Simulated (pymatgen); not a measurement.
# Na₃CaAl₃Si₃SO₁₆: powder lines when the lattice is scaled

Na₃CaAl₃Si₃SO₁₆, trigonal, space group R3c (No. 161); a = 12.832 Å and c = 15.790 Å (computed by DFT). Kinematic patterns for Cu Kα₁ radiation (1.5406 Å), computed for this cell and for copies with all axes scaled by −2.0 % and −1.0 %.

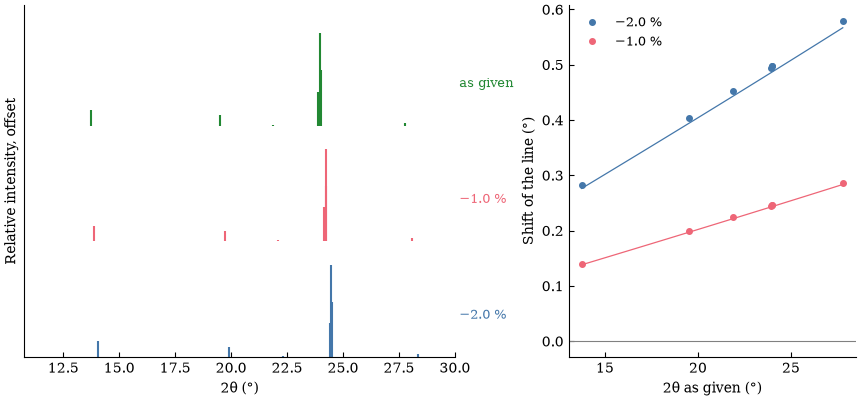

When every axis shrinks by 2.0 %, (012) at 13.75° moves by 0.28° and (220) at 27.79° by 0.58°. Differentiating Bragg's law gives Δ(2θ) = −2 tan θ · Δd/d (the curves on the right), so the same strain shifts lines at high angles most. That's why lattice constants are best taken from them. Whether Na₃CaAl₃Si₃SO₁₆ takes this structure at room conditions isn't tested here.

Measured cost of the runs behind these results (pymatgen, X-ray powder pattern, Na3CaAl3Si3SO16): 3 runs, 1.2 to 1.3 s each, on 1 thread of Arm Neoverse V2, shared host.
